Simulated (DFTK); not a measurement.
Consider TiBr$_{2}$.

Input

```
using DFTK
using PseudoPotentialData
using Unitful, UnitfulAtomic
using LinearAlgebra, Printf
include("save.jl")
disable_threading()

# lattice vectors are the columns
lattice = austrip(1u"Å") * [         3.629        -1.8145            0.0;
                      0.0   3.1428061903            0.0;
                      0.0            0.0          6.492]
symbols   = [:Br, :Br, :Ti]
positions = [[0.6666666667, 0.3333333333, 0.75],
             [0.3333333333, 0.6666666667, 0.25],
             [0.0, 0.0, 0.0]]
pseudopotentials = PseudoFamily("dojo.nc.sr.pbe.v0_4_1.standard.upf")
elements = Dict(s => ElementPsp(s, pseudopotentials) for s in unique(symbols))
atoms    = [elements[s] for s in symbols]

build_model(lattice, positions; symmetries=true) =
    model_DFT(lattice, atoms, positions;
              functionals=PBE(),
              temperature=austrip(0.05u"eV"),
              smearing=Smearing.FermiDirac(),
              symmetries)
Ecut  = 42.0  # hartree
kgrid = [8, 8, 4]
tol   = 1e-6
to_GPa = ustrip(uconvert(u"GPa", 1u"hartree/bohr^3"))

model = build_model(lattice, positions)
basis = PlaneWaveBasis(model; Ecut, kgrid)
display(basis)
scfres = self_consistent_field(basis;
                               tol,
                               nbandsalg=AdaptiveBands(model; n_bands_converge=18))
display(scfres.energies)
@printf "Fermi level: %.6f eV\n" ustrip(auconvert(u"eV", something(scfres.εF, NaN)))
forces = compute_forces_cart(scfres)
println("Forces (eV/Å)")
for (s, f) in zip(symbols, forces)
    @printf "%-3s %12.6f %12.6f %12.6f\n" s ustrip.(auconvert.(u"eV/Å", f))...
end
stress = compute_stresses_cart(scfres)
println("Stress (GPa)")
display(round.(stress * to_GPa; digits=4))
println("Levels at the first k-point (eV): ", round.(ustrip.(auconvert.(u"eV", scfres.eigenvalues[1][1:scfres.n_bands_converge])); digits=4))
save_scf!(scfres; forces, stress)
```

Command:

```sh
julia --threads=1 run.jl
```

Below, planes, directions and counts refer to the conventional cell (a = 3.63 Å, b = 3.63 Å, c = 6.49 Å, α = 90.00°, β = 90.00°, γ = 120.00°).

Space group P-3m1.

Computed with DFTK, DFTK Kohn-Sham DFT of a periodic cell, PBE, dojo.nc.sr.PBE.v0_4_1.standard.upf.

### What can the converged valence pseudo-density tell about the bonding?

Ti–Br (2.65 Å): ρ at the midpoint is about 0.32 e/Å³, with its minimum of 0.27 e/Å³ about 1.2 Å from Ti.

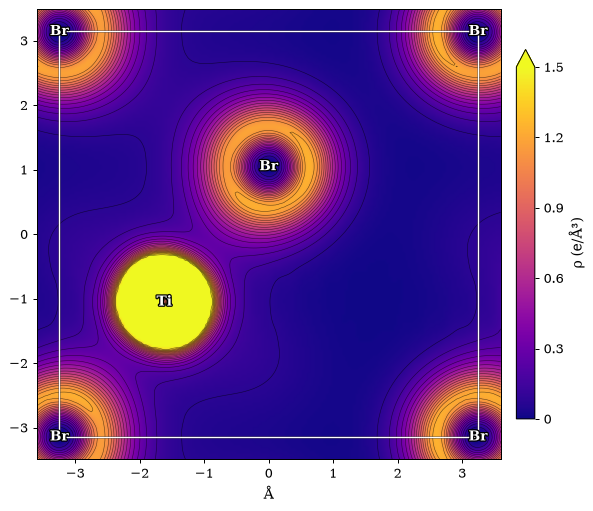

Computed valence pseudo-density on the (110) plane of the conventional cell. 

Core electrons are replaced by pseudopotentials, and the valence fields are smoothed inside the atomic spheres.

A run of the PBE single point behind this (3 atoms in its input) took 6.1 min of wall time on one thread of Intel Xeon Platinum 8375C (Ice Lake). The host was shared with other jobs.
